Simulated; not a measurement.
# Ru_Al in AlN (P6_3mc), charge +2, part 2 of 2

Wanted: the geometry of Ru_Al at charge +2 in AlN (P6_3mc), and the states that it brings. We take a cell of 72 host atoms with 1 Al taken out and 1 Ru put in.

Plane-wave PAW DFT, r2SCAN; relaxation and single points of a defect supercell at fixed charge in a uniform background.

So far: The structure; Relaxation, r2SCAN.

## 2. Relaxation, r2SCAN (continued)

Level of this step: plane-wave PAW DFT, r2SCAN; relaxation of all atoms of a defect supercell at fixed charge in a uniform background; PAW set soft_1.

Step by step:

| step | energy less that of the first step (eV) | largest force component (eV/Å) |
| --- | --- | --- |
| 1 | 0.0000 | 2.9465 |
| 2 | -2.2794 | 1.3655 |
| 3 | -3.0643 | 0.8337 |
| 4 | -2.5614 | 2.4368 |
| 5 | -3.1241 | 0.1017 |
| 6 | -3.1258 | 0.0830 |
| 7 | -3.1263 | 0.0542 |
| 8 | -3.1267 | 0.0207 |
| 9 | -3.1269 | 0.0116 |

Relaxation step 4 was tried and not accepted.

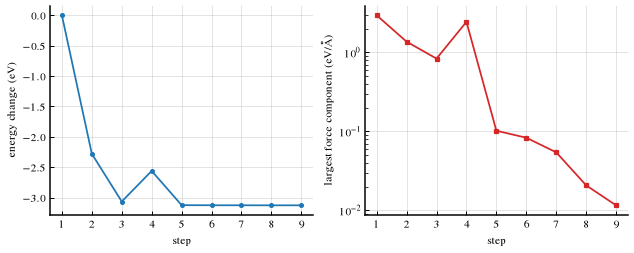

Energy and largest force along the relaxation.

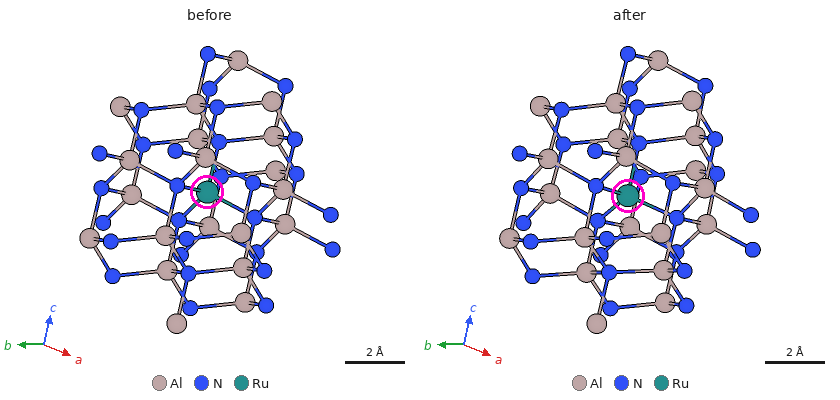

Before and after: the atoms that start within 5 Å of the centre. Ru34, which moves most, is ringed if it is among them.

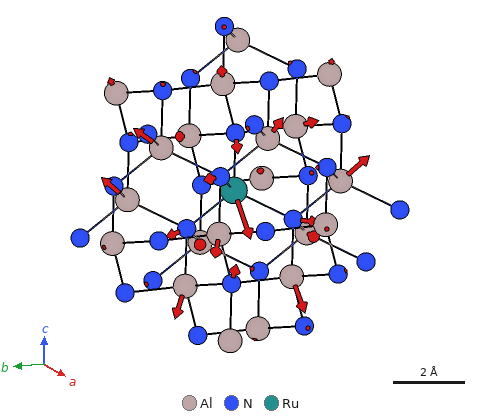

Displacements in the relaxation from the typed sites near the centre, exaggerated, the mean shift taken out; the longest in the cell stands for 0.13 Å.

The atoms that moved most (Å, from the sites as typed, ahead of the random displacement, the mean shift of all atoms taken out):

| atom | dx | dy | dz | length |
| --- | --- | --- | --- | --- |
| Ru34 | 0.038 | -0.022 | -0.123 | 0.131 |
| Al33 | 0.029 | -0.016 | -0.088 | 0.094 |
| Al26 | 0.003 | -0.083 | 0.036 | 0.090 |
| Al58 | 0.073 | 0.038 | 0.035 | 0.089 |
| Al9 | -0.023 | -0.011 | -0.074 | 0.078 |
| Al41 | -0.002 | 0.026 | -0.073 | 0.077 |
| Al42 | -0.055 | 0.025 | 0.039 | 0.072 |
| Al10 | -0.049 | 0.035 | 0.038 | 0.072 |

The largest force component ends at 0.0116 eV/Å, within the tolerance of 0.02 eV/Å. The energy fell by 3.13 eV, counted from the randomly displaced start.

Neighbours of Ru34 at the end:

| atom | distance (Å) |
| --- | --- |
| N35 | 1.869 |
| N43 | 1.910 |
| N11 | 1.910 |
| N40 | 1.976 |
| N36 | 2.908 |
| Al33 | 3.033 |
| Al41 | 3.056 |
| Al9 | 3.056 |

## 3. Levels and charges at this geometry

Defect states can disperse in a cell of this size, so the energy is taken again at a 2×2×2 shifted mesh, on the relaxed structure. This run also reports how far each state near the gap is spread, and the spin density at the nuclei.

The sampling is now a 2×2×2 shifted mesh.

File qp2_M1.point/input.yaml:

```yaml
crystal:
  checkpoint: "../qp2_M1.relax.run"
  host: checkpoint
total_charge: 2
basis:
  ecutwfc: 500
  xc_grid: 2
hamiltonian:
  xc: r2scan
  pseudopotentials: { kind: paw, paw: { folder: soft_1 } }
kpoints:
  mp_grid: { grid: [2, 2, 2], shift: [0.5, 0.5, 0.5] }
magnetization:
  spin_polarized: true
  initial_magnetization: 1
  spin_locking: { lock_magnetization: hard }
scf:
  occupations: { method: fermi_dirac, width: 0.01 }
  max_iter: 80
output:
  forces: true
  eigenvalues: true
  charged_corrections:
    epsilon: [4.49, 4.49, 4.72]
    static_epsilon: [8.15, 8.15, 9.65]
    defect_position: [0.444444, 0.555556, 0.499602]
  eigenstates: { localisation: true }
  populations: true
  efg: {}
  band_densities: [{ bands: [v1, v1] }, { bands: [c1, c1] }]
  write_density: true
  write_potential: true
  volumetric_format: npy
checkpoint:
  read: "../qp2_M1.relax.run"
  write: "../qp2_M1.point.run"
  compress: false
  write_wavefunctions: false
  write_every: 100000
```

Run with:

```sh
> dft run input.yaml --threads 4 --pin off --max-ram 15073MiB --backend cpu --events-out ev --progress --plain --runs-dir out
```

Numbers of over 12 decimals in the logs are rounded to 6 here.

Output:

```text
[...]
crystal.checkpoint: the structure is that of <dir>, a `relax` run, at its step 9: its result, under r2scan at a charge of 2 e; 72 atoms read, 1 with a starting moment; crystal.structure_sha256 for this input is
Ru: output.efg is read without spin–orbit coupling, which moves field gradients at and beside such atoms by some per cent and up to a factor of two; PAW files take it under magnetization.noncollinear and magnetization.spin_orbit
[...]
Crystal: 72 atoms, lattice volume = 748.907 Å³
Basis set: ecut = 500 eV, 18913 PW (Γ), exchange–correlation on 144×144×150 points (8 copies of the dense FFT grid, shifted against one another)
Bands: 222, of which v1, the nominal top of the filled ones, is band 150 counted from 1 (149 counted from 0)
Symmetry: 1 space group operations
[...]
k-points: 4 of 8 (time reversal used)
[...]
Stability of the state it starts from, as read at its close in the collinear treatment: not read, because the mixer in use, unlike msr1, does not test its closes by its own steps (another_mixer); its run was given moments
Starting moments: Σ|m| = 1 μB on 1 of 72 sites; this step starts from the density that it was given
[...]
SCF iter  13: F=-38787.098671 eV  HF=-38787.098671 eV  |F-HF|=7.28e-10  |Δ(HF+E_count)|=   9.71e-9  Δρ=4.89e-7 (↑3.57e-7 ↓4.89e-7)  dr2=2.68e-9  dr2_τ=4.67e-11  dr2_m=2.31e-10  M=1.000 μB ∫|m|=1.151 μB  ethr=5.97e-12  ⟨swp⟩=7.0  Hψ=8623  notcnv=0
SCF 1 converged in 13 iterations: F = -38787.098671 eV  dr2 = 2.68e-9
[...]
this state was not tested for a lower state beside it, because the mixer in use, unlike msr1, does not test its closes by its own steps (another_mixer; see scf.mixing.algorithm and scf.lower_state_search)
SCF converged after 13 iterations
Magnetization: 1.0000 μB (150.0000 up, 149.0000 down)
Absolute magnetization: 1.1536 μB (∫|ρ↑−ρ↓|, with the PAW one-centre terms)
[...]
Per-site moments (μB) at R_I (Å): [(-1.3110618692623553e-5, 0.775267), (0.00288645, 0.770644), (-1.630663941487106e-5, 0.770495), [... 69 left out ...]
Free energy (F): -38787.098671 eV
[...]
Internal energy: -38787.098671 eV  (E = F + TS)
E sigma→0 (E₀):  -38787.098671 eV
Fermi energy:    8.224463 (↑ 8.612310, ↓ 8.224463) eV
[...]
--- Forces (eV/Å), atoms counted from 1 ---
  atom   1  Al     0.02500814    -0.01500038    -0.02258434
  atom   2  Al     0.07096110     0.03926906     0.01899861
  [... 8 atoms left out ...]
  atom  11  N     -0.00219160    -0.13072494     0.03760248
  [... 1 atom left out ...]
  atom  13  Al     0.02770317    -0.01691382    -0.01797820
  [... 20 atoms left out ...]
  atom  34  Ru    -0.08458595     0.05278098    -0.01650680
  atom  35  N      0.05516363    -0.02202259     0.02784890
  atom  36  N     -0.04312889     0.02870399     0.03200713
  atom  37  Al     0.02877908    -0.01631187    -0.02982602
  [... 2 atoms left out ...]
  atom  40  N     -0.03523045     0.01227849     0.01575075
  atom  41  Al     0.04349323    -0.00702301    -0.03803582
  [... 1 atom left out ...]
  atom  43  N      0.11481642     0.05487151     0.02158984
  [... 1 atom left out ...]
  atom  45  Al     0.02644855    -0.01368473    -0.01808792
  [... 27 atoms left out ...]
  max |Σ_I F_I| component: 1.36e-2 eV/Å
--- PAW observables at the nuclei: V_zz in 10²¹ V/m², potentials from the cell's mean, atoms counted from 1 ---
  [... 20 lines on atoms farther from the defect left out ...]
  atom  11  N  V_zz =    +4.781076   η = 0.6659   by run symmetry: allowed
            electrostatic potential = -515.359317 V   contact ρ = 1412.754339 e/Å³   contact ρ_s (e/Å³): all electrons +0.029892, valence +0.081319
  [... 2 lines on atoms farther from the defect left out ...]
  atom  13  Al V_zz =    +1.514949   η = 0.4837   by run symmetry: allowed
[...]
atom  34  Ru V_zz =   +17.096522   η = 0.0778   by run symmetry: allowed
[...]
atom  35  N  V_zz =    +3.889033   η = 0.2063   by run symmetry: allowed
[...]
atom  36  N  V_zz =    +1.197579   η = 0.0590   by run symmetry: allowed
[...]
atom  37  Al V_zz =    +1.841403   η = 0.3214   by run symmetry: allowed
[...]
atom  40  N  V_zz =    +5.197300   η = 0.5218   by run symmetry: allowed
[...]
atom  41  Al V_zz =    +2.602172   η = 0.3851   by run symmetry: allowed
[...]
atom  43  N  V_zz =    +4.772241   η = 0.6594   by run symmetry: allowed
[...]
atom  45  Al V_zz =    +1.517308   η = 0.4870   by run symmetry: allowed
[...]
F Makov-Payne    = n/a  (the rows are of the electrons' constant alone; dft place-levels tells what screens the charge)
[...]
--- Band table (eV; the first three rows and the last of 8) ---
[...]
[... further k-points left out ...]
--- Löwdin populations: 72 sites ---
  site symbol       q [e]    m [muB]
     0     Al      1.8431    -0.0001
     1     Al      1.8596     0.0076
  [... 8 atoms left out ...]
    10      N      5.8244     0.0446
  [... 1 atom left out ...]
    12     Al      1.8623     0.0009
  [... 20 atoms left out ...]
    33     Ru     14.7173     0.6567
    34      N      5.7956     0.0928
    35      N      6.0524    -0.0040
    36     Al      1.8617     0.0047
  [... 2 atoms left out ...]
    39      N      5.8508     0.0577
    40     Al      1.8632     0.0019
  [... 1 atom left out ...]
    42      N      5.8245     0.0453
  [... 1 atom left out ...]
    44     Al      1.8622     0.0009
  [... 27 atoms left out ...]
  spilling = 0.007921 (of n_electrons = 299.000000)
--- Band densities, each state counted as filled ---
  window                                       electrons  max residual (eV)  cut levels
  bands: [v1, v1]                    1.000000 + 1.000000             2.0e-4           0
  bands: [c1, c1]                    1.000000 + 1.000000             2.4e-4           0
```

Elapsed: 4.2 min, on 4 threads of Arm Neoverse V1, shared host; peak memory 4.7 GiB.

The column dr2 measures how far the density is from self-consistency, as an energy; F and HF (Harris–Foulkes) agree once it is small.

Under r2SCAN at a 2×2×2 shifted mesh the largest force component on this structure is 0.13 eV/Å, so it isn't at rest in these settings.

States next to the filling edge at the first k-point, on the run's own zero (eigenstates.tsv). The participation number counts the atoms that a state is spread over, of 72; bands count from 0.

| spin | band | energy (eV) | occupation | participation | largest share on | share |
| --- | --- | --- | --- | --- | --- | --- |
| down | 143 | 6.636 | 1.00 | 31.7 | N39 | 0.06 |
| down | 144 | 6.722 | 1.00 | 42.5 | N36 | 0.04 |
| down | 145 | 6.824 | 1.00 | 34.9 | N23 | 0.06 |
| down | 146 | 6.868 | 1.00 | 36.5 | N56 | 0.05 |
| down | 147 | 6.951 | 1.00 | 38.5 | N20 | 0.05 |
| down | 148 | 7.977 | 1.00 | 3.4 | Ru34 | 0.52 |
| down | 149 | 8.478 | 0.00 | 3.2 | Ru34 | 0.54 |
| down | 150 | 9.616 | 0.00 | 4.1 | Ru34 | 0.45 |
| down | 151 | 9.752 | 0.00 | 4.0 | Ru34 | 0.45 |
| down | 152 | 10.158 | 0.00 | 3.9 | Ru34 | 0.47 |
| down | 153 | 13.185 | 0.00 | 59.1 | Al18 | 0.04 |
| up | 144 | 6.707 | 1.00 | 42.6 | N55 | 0.04 |
| up | 145 | 6.817 | 1.00 | 35.5 | N31 | 0.06 |
| up | 146 | 6.849 | 1.00 | 36.2 | N55 | 0.05 |
| up | 147 | 6.939 | 1.00 | 38.6 | N24 | 0.05 |
| up | 148 | 7.357 | 1.00 | 6.4 | Ru34 | 0.35 |
| up | 149 | 7.724 | 1.00 | 3.9 | Ru34 | 0.48 |
| up | 150 | 9.454 | 0.00 | 4.1 | Ru34 | 0.45 |
| up | 151 | 9.493 | 0.00 | 4.2 | Ru34 | 0.44 |
| up | 152 | 9.961 | 0.00 | 4.0 | Ru34 | 0.45 |
| up | 153 | 13.179 | 0.00 | 58.9 | Al18 | 0.04 |
| up | 154 | 13.210 | 0.00 | 62.1 | N43 | 0.03 |

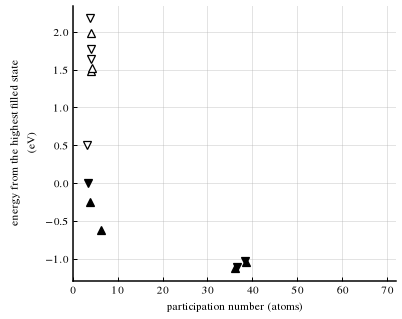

States next to the filling edge at the first k-point: energy against spread. Filled marks are occupied, open marks empty; triangles up and down are the spins.

Under r2SCAN at the first k-point of a 2×2×2 shifted mesh, the highest filled state is spin down, spread over 3 of 72 atoms, and the lowest empty one, 0.50 eV above it, is spin down, spread over 3 of 72 atoms.

Valence electrons by atom (Löwdin), nearest atoms first, with the excess over far atoms of the same element, which can also hold differences between inequivalent host sites (the log counts sites from 0):

| atom | distance from the centre (Å) | electrons | excess |
| --- | --- | --- | --- |
| Ru34 | 0.13 | 14.717 | - |
| N40 | 1.85 | 5.851 | -0.204 |
| N43 | 1.92 | 5.825 | -0.231 |
| N11 | 1.93 | 5.824 | -0.231 |
| N35 | 1.94 | 5.796 | -0.260 |
| N36 | 3.04 | 6.052 | -0.003 |
| Al45 | 3.10 | 1.862 | 0.016 |
| Al13 | 3.10 | 1.862 | 0.016 |

The largest moments in the atoms' spheres: Ru34 0.47, N35 0.07, N40 0.04, N43 0.03, N11 0.03, N64 0.01 μB.

Contact couplings A = (2/3) μ0 ge μB gN μN ρs / (2S h), for each element's most abundant magnetic isotope:

| atom | isotope | distance from the centre (Å) | contact spin density (e/Å³) | A (MHz) |
| --- | --- | --- | --- | --- |
| Ru34 | 101Ru | 0.13 | -1.68 | 57.3 |
| Al33 | 27Al | 3.16 | 0.116 | 20.0 |
| Al66 | 27Al | 3.15 | 0.0958 | 16.5 |
| Al2 | 27Al | 3.16 | 0.0956 | 16.5 |
| Al37 | 27Al | 3.11 | 0.0490 | 8.5 |
| Al41 | 27Al | 3.14 | 0.0268 | 4.6 |
| Al9 | 27Al | 3.15 | 0.0254 | 4.4 |
| N35 | 14N | 1.94 | 0.0665 | 3.2 |
| Al58 | 27Al | 3.18 | 0.0131 | 2.3 |
| N40 | 14N | 1.85 | 0.0462 | 2.2 |

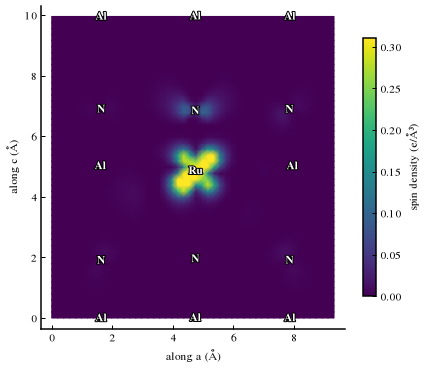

Spin density in the ac plane at fractional y = 0.556, through the centre, with atoms of Al and N and Ru within 0.45 Å of it.

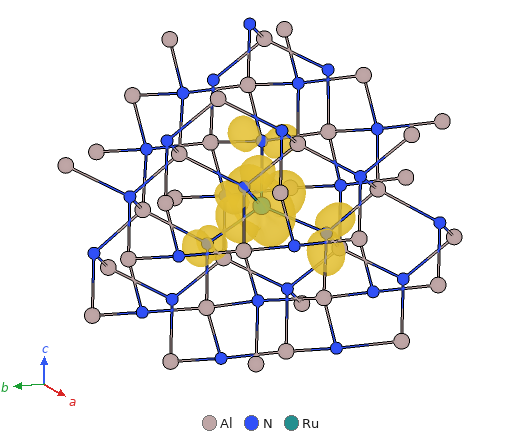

Surface of spin density = 0.023 e/Å³, which holds about 70 % of the integral of its size. Atoms within 5.5 Å of the centre are drawn.

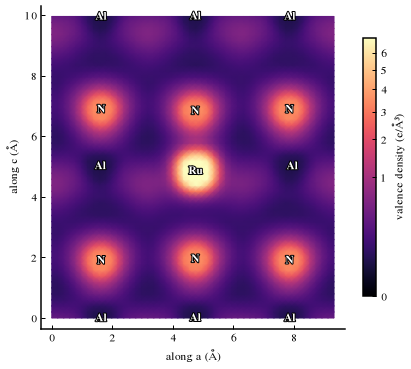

Valence density in the ac plane at fractional y = 0.556, through the centre, with atoms of Al and N and Ru within 0.45 Å of it. It is the smooth field of the valence electrons, not physical close to the nuclei. The colour scale is stretched toward low values.

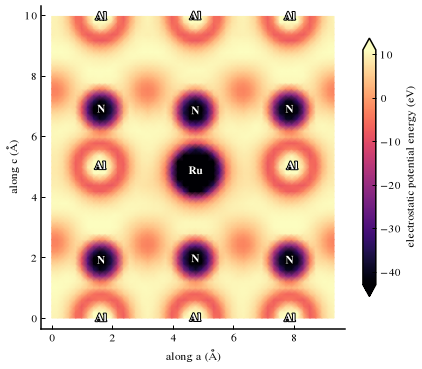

Electrostatic potential energy in the ac plane at fractional y = 0.556, through the centre, with atoms of Al and N and Ru within 0.45 Å of it. With pseudopotentials it is smooth inside the atoms' cores, unlike the true potential.

From the caveats of place-levels on the r2SCAN run of this state at a 2×2×2 shifted mesh, each cut to its opening words:

- charge +2 (1 μB): it parts from the run that its charge is read beside by 2 carriers, of which the mean alone is read, by its potential at epsilon [4.49, 4.49, 4.72], taken for [...]
- charge +2 (1 μB): its alignment with the host at atomic sites is doubtful: the mean over the far sites moves by -0.0606 eV from their farther parts to their nearer, more than [...]
- charge +2 (1 μB): its displacements don't fall off away from the defect: farther atoms stand 0.011 Å off the host's places
- charge +2 (1 μB): flagged: stability check not made

## 4. What came out

```
charge                                                                 : +2
total moment                                                           : 1.00 μB, locked in the input
energy gained in the first finished relaxation of this state as set up : 3.13 eV, from the randomly displaced start
largest displacement from the ideal sites                              : 0.13 Å
neighbours of Ru34                                                     : N 1.87, N 1.91, N 1.91, N 1.98, N 2.91, Al 3.03, Al 3.06, Al 3.06 Å
correction by place-levels, image charge and alignment (r2SCAN)        : 1.54 eV
move of Ru34 off its site                                              : 0.13 Å
highest filled state at the first k-point                              : spin down, spread over 3 of 72 atoms
lowest empty state at the first k-point                                : 0.50 eV above it, spin down, spread over 3 of 72 atoms
largest moment in an atom's sphere                                     : 0.47 μB on Ru34
largest contact hyperfine coupling                                     : 57 MHz (101Ru, Ru34)
```

At charge +2 the cell relaxes by 3.13 eV from its start (a figure that depends in part on that start) in its first finished relaxation; after the last one (r2SCAN) atoms stand up to 0.13 Å from the ideal sites; at the first k-point the highest filled state is spread over 3 of 72 atoms and the lowest empty one lies 0.50 eV above it. place-levels (r2SCAN) holds charge +2 at 1 μB (lowest) and 3 μB (0.75 eV over the lowest), and puts (+2/+1) at 0.45 eV above the valence top, with a gap of 4.88 eV. The energy fell by 3.127 eV from the randomly displaced start; against the sites as typed, Ru34 ends farthest off, by 0.13 Å, once the mean shift is taken out. Against a neutral run at the same places, place-levels reads the difference in charge as narrow (1.02 Å where it is widest against the cell, wide from 1.40 Å); the carrier so read can be that of either run. Keep in mind: r2SCAN makes the gap too small and tends to spread out bound carriers; spin–orbit coupling, which can matter with heavy atoms, is left out; force components of up to 0.13 eV/Å remain in a run at the final settings.

[Logs are printed without paths, hosts, clocks, repeated set-up lines and the standing remarks that a program may print on its own settings, such as how far it seeks lower states.]

[Hosts, paths, dates, database ids (printed as entryN), source tags and the programs' standing remarks are cut or masked in the printed files.]

[A defect's name tells the site on which it was built; relaxed atoms can leave that site.]

[For some hosts the program warned that the k-mesh of the response run may be too coarse for force constants and the static dielectric constant; such warnings are not shown here.]
